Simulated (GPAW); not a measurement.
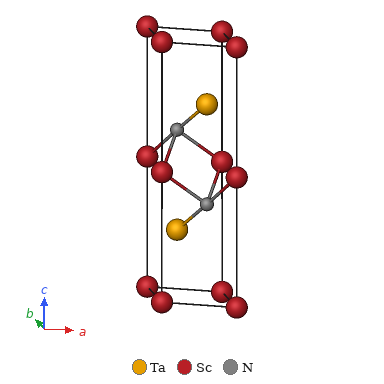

System: ScTaN, space group P-3m1 (No. 164). The picture shows the conventional cell.

Input of the run:
```
from ase import Atoms
from ase.eos import EquationOfState
from ase.io import Trajectory
from ase.units import GPa
from gpaw import GPAW, PW

atoms = Atoms(['Ta', 'Ta', 'Sc', 'Sc', 'N', 'N'],
              cell=[[3.0850655424, 0.0, 0.0],
                    [-1.5425327712, 2.6717451321, 0.0],
                    [0.0, 0.0, 10.340136]],
              scaled_positions=[[0.3333333333, 0.6666666667, 0.245631],
                                [0.6666666667, 0.3333333333, 0.754369],
                                [0.0, 0.0, 0.0],
                                [0.0, 0.0, 0.5],
                                [0.3333333333, 0.6666666667, 0.629841],
                                [0.6666666667, 0.3333333333, 0.370159]],
              pbc=True)

traj = Trajectory('eos.traj', 'w')
volumes, energies = [], []
for x in [0.94, 0.96, 0.98, 1.0, 1.02, 1.04, 1.06]:
    a = atoms.copy()
    a.set_cell(atoms.cell * x**(1 / 3), scale_atoms=True)
    calc = GPAW(mode=PW(800),
                xc='LDA',
                kpts={'size': (7, 7, 2), 'gamma': True},
                occupations={'name': 'fermi-dirac', 'width': 0.05},
                nbands=53,
                convergence={'density': 1e-05, 'energy': 1e-05},
                maxiter=150,
                txt=f'eos-{x:.2f}.txt')
    a.calc = calc
    energies.append(a.get_potential_energy(force_consistent=True))
    volumes.append(a.get_volume())
    p = -a.get_stress()[:3].mean() / GPa
    calc.write(f'eos-{x:.2f}.gpw')
    traj.write(a)
    print(f'{x:.2f} {volumes[-1]:10.4f} A^3 {energies[-1]:14.6f} eV {p:9.3f} GPa', flush=True)

v0, e0, B = EquationOfState(volumes, energies, eos='birchmurnaghan').fit()
print(f'V0 = {v0:.4f} A^3, E0 = {e0:.6f} eV, B0 = {B / GPa:.2f} GPa')
```

Run as:
```bash
OMP_NUM_THREADS=1 python run.py
```

Method: PAW DFT in plane waves, on a grid or in atomic orbitals, no spin polarisation; energies at scaled volumes of the given cell, shape and fractions fixed, counted from the fit's minimum, third-order Birch-Murnaghan fit (GPAW 26.7.0). Level: LDA.

| setting | value |
| --- | --- |
| k mesh | 7×7×2 |
| occupations | Fermi–Dirac |
| smearing width | 0.05 eV |
| potentials | GPAW PAW data sets (gpaw data 1.2.1) |
| wave cutoff | 800 eV |
| program settings | basis pw |

What does the calculation give for the energy and pressure against volume? The volume takes the values 13.35, 13.64, 13.92, 14.20, 14.49, 14.77, 15.06 Å³/atom.

A third-order Birch–Murnaghan fit gives V0 = 13.39 Å³/atom, B0 = 224 GPa and B′ = 4.1. The energy rises from 0 meV/atom at volume 13.35 Å³/atom to 119 meV/atom at 15.06 Å³/atom. The pressure falls from 0.31 GPa at volume 13.35 Å³/atom to −20.96 GPa at 15.06 Å³/atom, and changes sign near 13.37 Å³/atom.

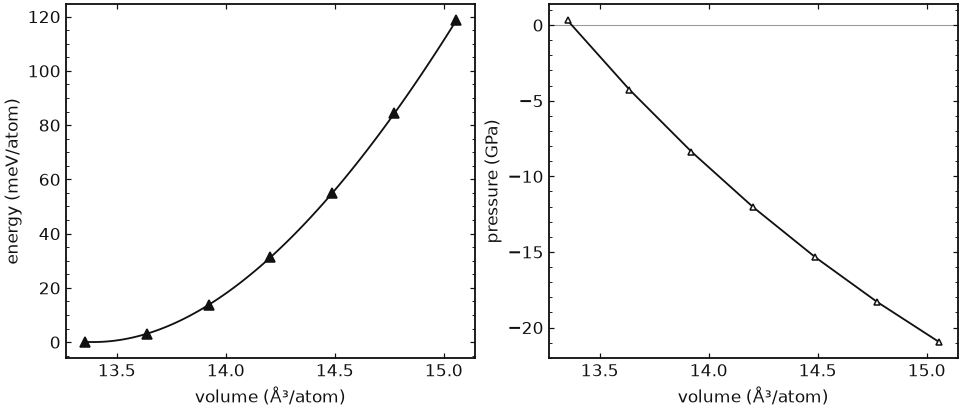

Keep in mind: the fit and the printed pressures don't fully agree, or the minimum lies near the end of the range; shape and atomic fractions are frozen while scaling, which makes layered, chain and framework solids too stiff.

Run time: the LDA equation of state behind this (6 atoms in its input) needed 9.7 min (wall time) on one thread of Arm Neoverse V2. The host was shared with other jobs.
